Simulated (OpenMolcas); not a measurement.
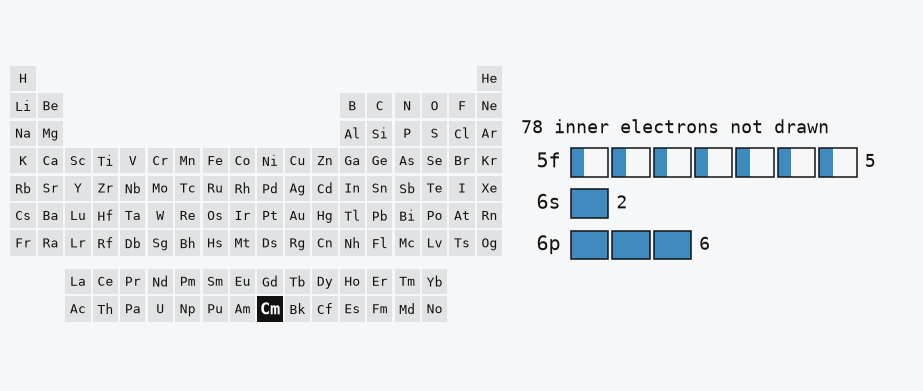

Left, the place of curium in the periodic table; right, the outer shells of the leading configuration of the lowest level: a box for each of the 2l + 1 orbitals, shaded by the share of the shell that is filled, with the electron count at the right.

# Run report: Cm⁵⁺, multiconfigurational calculation (part 1 of 2)

- system: Cm⁵⁺.
- method: state-averaged CASSCF, active space 5 electrons in the shell 5f, basis ANO-RCC-VDZP, DKH2 scalar Hamiltonian, spin-orbit coupling by RASSI with atomic mean-field integrals (OpenMolcas)

### The program's output (extracts)
```
--- SEWARD ---
Basis set label: CM.ANO-RCC...8S7P5D3F1G.

      Electronic valence basis set:
      ------------------
      Associated Effective Charge  96.000000 au
      Associated Actual Charge     96.000000 au
      Nuclear Model: Point charge

      Shell  nPrim  nBasis  Cartesian Spherical Contaminant
         s      26       8        X
         p      23       7        X
         d      17       5                 X
         f      13       3                 X
         g       5       1                 X
                  Relativistic Douglas-Kroll-Hess integrals:
                    - DKH order of Hamiltonian: 2
                    - DKH order of Properties : 0
                  Atomic mean-field integrals
--- RASSCF ---
Wave function specifications:
      -----------------------------

      Number of closed shell electrons          86
      Number of electrons in active shells       5
      Max number of holes in RAS1 space          0
      Max nr of electrons in RAS3 space          0
      Number of inactive orbitals               43
      Number of active orbitals                  7
      Number of secondary orbitals              34
      Spin quantum number                      2.5
      State symmetry                             2
Orbital specifications:
      -----------------------

      Symmetry species                           1   2
                                                ag  au
      Frozen orbitals                            0   0
      Inactive orbitals                         21  22
      Active orbitals                            0   7
      RAS1 orbitals                              0   0
      RAS2 orbitals                              0   7
      RAS3 orbitals                              0   0
      Secondary orbitals                        21  13
      Deleted orbitals                           0   0
      Number of basis functions                 42  42
      Number of CSFs                            21
      Number of root(s) required                21
      Iter CI   SX   CI       RASSCF       Energy    max ROT     max BLB   max BLB  Level Ln srch  Step   QN
          iter iter root      energy       change     param      element    value   shift minimum  type update
 Nr of preliminary CI iterations:   1
      Total energies have been shifted. Add               -31000.00 au
        1   1    7    0  -185.98590516    0.00E+00   1.39E-01*  21  22 1  5.64E-01*  0.00   0.00    SX    NO
        2   1    6    0  -186.49214307   -5.06E-01*  4.53E-02   17  30 1  1.80E-01*  0.00   0.00    SX    NO
        3   1    6    0  -186.51975407   -2.76E-02*  2.54E-02   21  34 2 -5.72E-02*  0.00   0.00    SX    NO
        4   1    6    0  -186.52512342   -5.37E-03*  1.44E-02   17  30 1  3.37E-02*  0.00   0.00    SX    NO
        5   1    5    0  -186.52661267   -1.49E-03*  4.98E-03   19  32 1 -1.81E-02*  0.00   0.64    QN   YES
        6   1    4    0  -186.52728477   -6.72E-04*  1.80E-04   22  35 2 -5.21E-04*  0.00   1.03    QN   YES
        7   1    3    0  -186.52728551   -7.39E-07* -1.32E-06   17  30 1  7.63E-06   0.00   1.00    QN   YES
        8   1    2    0  -186.52728551   -1.02E-10   2.20E-07   21  22 1  9.71E-07   0.00   1.06    QN   YES
      Convergence after  8 iterations
        9   1    2    0  -186.52728551   -3.64E-12   2.20E-07   21  23 1 -9.13E-08   0.00   1.06    QN   YES
      Natural orbitals and occupation numbers for root  1
      sym 2:   0.999754   0.511206   0.489040   0.999754   0.489040   0.511206   1.000000
      Natural orbitals and occupation numbers for root  2
      sym 2:   1.000000   0.466988   0.535358   0.997655   0.535358   0.466988   0.997655
      Natural orbitals and occupation numbers for root  3
      sym 2:   0.551757   0.995102   0.453142   0.453142   1.000000   0.551757   0.995102
::    RASSCF root number  1 Total energy: -31186.55244053
::    RASSCF root number  2 Total energy: -31186.55244053
::    RASSCF root number  3 Total energy: -31186.55244053
::    RASSCF root number  4 Total energy: -31186.55244053
::    RASSCF root number  5 Total energy: -31186.55244053
::    RASSCF root number  6 Total energy: -31186.55244053
::    RASSCF root number  7 Total energy: -31186.55244053
::    RASSCF root number  8 Total energy: -31186.55244053
::    RASSCF root number  9 Total energy: -31186.55244053
::    RASSCF root number 10 Total energy: -31186.55244053
::    RASSCF root number 11 Total energy: -31186.55244053
::    RASSCF root number 12 Total energy: -31186.52728551
::    RASSCF root number 13 Total energy: -31186.52728551
::    RASSCF root number 14 Total energy: -31186.52728551
::    RASSCF root number 15 Total energy: -31186.52728551
::    RASSCF root number 16 Total energy: -31186.52728551
::    RASSCF root number 17 Total energy: -31186.52728551
::    RASSCF root number 18 Total energy: -31186.52728551
::    RASSCF root number 19 Total energy: -31186.43505043
::    RASSCF root number 20 Total energy: -31186.43505043
::    RASSCF root number 21 Total energy: -31186.43505043
--- RASSCF ---
Wave function specifications:
      -----------------------------

      Number of closed shell electrons          86
      Number of electrons in active shells       5
      Max number of holes in RAS1 space          0
      Max nr of electrons in RAS3 space          0
      Number of inactive orbitals               43
      Number of active orbitals                  7
      Number of secondary orbitals              34
      Spin quantum number                      1.5
      State symmetry                             2
Orbital specifications:
      -----------------------

      Symmetry species                           1   2
                                                ag  au
      Frozen orbitals                            0   0
      Inactive orbitals                         21  22
      Active orbitals                            0   7
      RAS1 orbitals                              0   0
      RAS2 orbitals                              0   7
      RAS3 orbitals                              0   0
      Secondary orbitals                        21  13
      Deleted orbitals                           0   0
      Number of basis functions                 42  42
      Number of CSFs                           224
      Number of root(s) required               224
      Iter CI   SX   CI       RASSCF       Energy    max ROT     max BLB   max BLB  Level Ln srch  Step   QN
          iter iter root      energy       change     param      element    value   shift minimum  type update
 Nr of preliminary CI iterations:   1
      Total energies have been shifted. Add               -31000.00 au
        1   1    4    0  -186.37315626    0.00E+00  -7.59E-03   29  42 2 -1.00E-02*  0.00   0.00    SX    NO
        2   1    5    0  -186.37354831   -3.92E-04*  2.15E-03   22  33 2 -6.43E-03*  0.00   0.00    SX    NO
        3   1    5    0  -186.37359497   -4.67E-05*  1.38E-03   20  30 1  3.10E-03*  0.00   0.00    SX    NO
        4   1    5    0  -186.37360846   -1.35E-05*  7.43E-04   20  30 1 -1.72E-03*  0.00   0.00    SX    NO
        5   1    5    0  -186.37361261   -4.15E-06*  2.67E-04   20  30 1  9.58E-04*  0.00   0.64    QN   YES
        6   1    3    0  -186.37361446   -1.85E-06*  5.74E-07   20  30 1  1.84E-06   0.00   1.00    QN   YES
        7   1    2    0  -186.37361446   -3.64E-11  -5.96E-08   22  33 2 -2.42E-07   0.00   1.01    QN   YES
      Convergence after  7 iterations
        8   1    2    0  -186.37361446    4.00E-11  -5.96E-08   21  23 1 -2.48E-08   0.00   1.01    QN   YES
      Natural orbitals and occupation numbers for root  1
      sym 2:   0.940215   0.552987   0.624391   0.868053   0.591306   0.641254   0.781794
      Natural orbitals and occupation numbers for root  2
      sym 2:   0.973222   0.633702   0.555985   0.825792   0.543804   0.633453   0.834041
      Natural orbitals and occupation numbers for root  3
      sym 2:   0.553783   0.875660   0.688060   0.814046   0.606358   0.719546   0.742546
::    RASSCF root number  1 Total energy: -31186.46249961
::    RASSCF root number  2 Total energy: -31186.46249961
::    RASSCF root number  3 Total energy: -31186.46249961
::    RASSCF root number  4 Total energy: -31186.46249961
::    RASSCF root number  5 Total energy: -31186.46249961
::    RASSCF root number  6 Total energy: -31186.46249961
::    RASSCF root number  7 Total energy: -31186.46249961
::    RASSCF root number  8 Total energy: -31186.46249961
::    RASSCF root number  9 Total energy: -31186.46249961
::    RASSCF root number 10 Total energy: -31186.46249961
::    RASSCF root number 11 Total energy: -31186.46249961
::    RASSCF root number 12 Total energy: -31186.46249961
::    RASSCF root number 13 Total energy: -31186.46249961
::    RASSCF root number 14 Total energy: -31186.46179081
::    RASSCF root number 15 Total energy: -31186.46179081
::    RASSCF root number 16 Total energy: -31186.46179081
::    RASSCF root number 17 Total energy: -31186.46179081
::    RASSCF root number 18 Total energy: -31186.46179081
::    RASSCF root number 19 Total energy: -31186.46179081
::    RASSCF root number 20 Total energy: -31186.46179081
::    RASSCF root number 21 Total energy: -31186.46179081
::    RASSCF root number 22 Total energy: -31186.46179081
::    RASSCF root number 23 Total energy: -31186.46179081
::    RASSCF root number 24 Total energy: -31186.46179081
::    RASSCF root number 25 Total energy: -31186.46179081
::    RASSCF root number 26 Total energy: -31186.46179081
::    RASSCF root number 27 Total energy: -31186.46179081
::    RASSCF root number 28 Total energy: -31186.46179081
::    RASSCF root number 29 Total energy: -31186.46179081
::    RASSCF root number 30 Total energy: -31186.46179081
--- RASSCF ---
Wave function specifications:
      -----------------------------

      Number of closed shell electrons          86
      Number of electrons in active shells       5
      Max number of holes in RAS1 space          0
      Max nr of electrons in RAS3 space          0
      Number of inactive orbitals               43
      Number of active orbitals                  7
      Number of secondary orbitals              34
      Spin quantum number                      0.5
      State symmetry                             2
Orbital specifications:
      -----------------------

      Symmetry species                           1   2
                                                ag  au
      Frozen orbitals                            0   0
      Inactive orbitals                         21  22
      Active orbitals                            0   7
      RAS1 orbitals                              0   0
      RAS2 orbitals                              0   7
      RAS3 orbitals                              0   0
      Secondary orbitals                        21  13
      Deleted orbitals                           0   0
      Number of basis functions                 42  42
      Number of CSFs                           490
      Number of root(s) required               490
      Iter CI   SX   CI       RASSCF       Energy    max ROT     max BLB   max BLB  Level Ln srch  Step   QN
          iter iter root      energy       change     param      element    value   shift minimum  type update
 Nr of preliminary CI iterations:   1
      Total energies have been shifted. Add               -31000.00 au
        1   1    4    0  -186.28168788    0.00E+00  -4.55E-03   29  42 2 -6.01E-03*  0.00   0.00    SX    NO
        2   1    5    0  -186.28183058   -1.43E-04*  1.28E-03   22  33 2 -3.90E-03*  0.00   0.00    SX    NO
        3   1    5    0  -186.28184750   -1.69E-05*  8.28E-04   20  30 1  1.87E-03*  0.00   0.00    SX    NO
        4   1    5    0  -186.28185238   -4.88E-06*  4.44E-04   20  30 1 -1.03E-03*  0.00   0.00    SX    NO
        5   1    4    0  -186.28185388   -1.50E-06*  1.60E-04   20  30 1  5.77E-04*  0.00   0.64    QN   YES
        6   1    2    0  -186.28185455   -6.68E-07*  3.06E-07   20  30 1  7.91E-07   0.00   1.00    QN   YES
        7   1    2    0  -186.28185455    4.00E-11   3.05E-08   22  33 2 -1.88E-07   0.00   0.02    QN   YES
      Convergence after  7 iterations
        8   1    2    0  -186.28185455   -2.18E-11   3.05E-08   21  23 1 -5.85E-08   0.00   0.02    QN   YES
      Natural orbitals and occupation numbers for root  1
      sym 2:   0.438301   0.727399   0.548542   0.647652   0.789396   0.961089   0.887622
      Natural orbitals and occupation numbers for root  2
      sym 2:   0.997407   0.431983   0.717377   0.673339   0.556297   0.761051   0.862545
      Natural orbitals and occupation numbers for root  3
      sym 2:   0.863942   0.945909   0.449147   0.737629   0.585413   0.771771   0.646189
::    RASSCF root number  1 Total energy: -31186.41717195
::    RASSCF root number  2 Total energy: -31186.41717195
::    RASSCF root number  3 Total energy: -31186.41717195
::    RASSCF root number  4 Total energy: -31186.41717195
::    RASSCF root number  5 Total energy: -31186.41717195
::    RASSCF root number  6 Total energy: -31186.41717195
::    RASSCF root number  7 Total energy: -31186.41717195
::    RASSCF root number  8 Total energy: -31186.41717195
::    RASSCF root number  9 Total energy: -31186.41717195
::    RASSCF root number 10 Total energy: -31186.41717195
::    RASSCF root number 11 Total energy: -31186.41717195
::    RASSCF root number 12 Total energy: -31186.41717195
::    RASSCF root number 13 Total energy: -31186.41717195
::    RASSCF root number 14 Total energy: -31186.41717195
::    RASSCF root number 15 Total energy: -31186.41717195
::    RASSCF root number 16 Total energy: -31186.41717195
::    RASSCF root number 17 Total energy: -31186.41717195
::    RASSCF root number 18 Total energy: -31186.41110164
::    RASSCF root number 19 Total energy: -31186.41110164
::    RASSCF root number 20 Total energy: -31186.41110164
::    RASSCF root number 21 Total energy: -31186.41110164
::    RASSCF root number 22 Total energy: -31186.41110164
::    RASSCF root number 23 Total energy: -31186.41110164
::    RASSCF root number 24 Total energy: -31186.41110164
::    RASSCF root number 25 Total energy: -31186.41110164
::    RASSCF root number 26 Total energy: -31186.41110164
::    RASSCF root number 27 Total energy: -31186.41110164
::    RASSCF root number 28 Total energy: -31186.41110164
::    RASSCF root number 29 Total energy: -31186.41110164
::    RASSCF root number 30 Total energy: -31186.41110164
```

(Continued in part 2.) Outcome of the run: converged.

The OpenMolcas run behind this needed 26 min of wall time on one thread (processor not recorded). Launch command: `OMP_NUM_THREADS=1 MOLCAS_MEM=3942 MOLCAS_PROJECT=a pymolcas a.inp > a.log`.
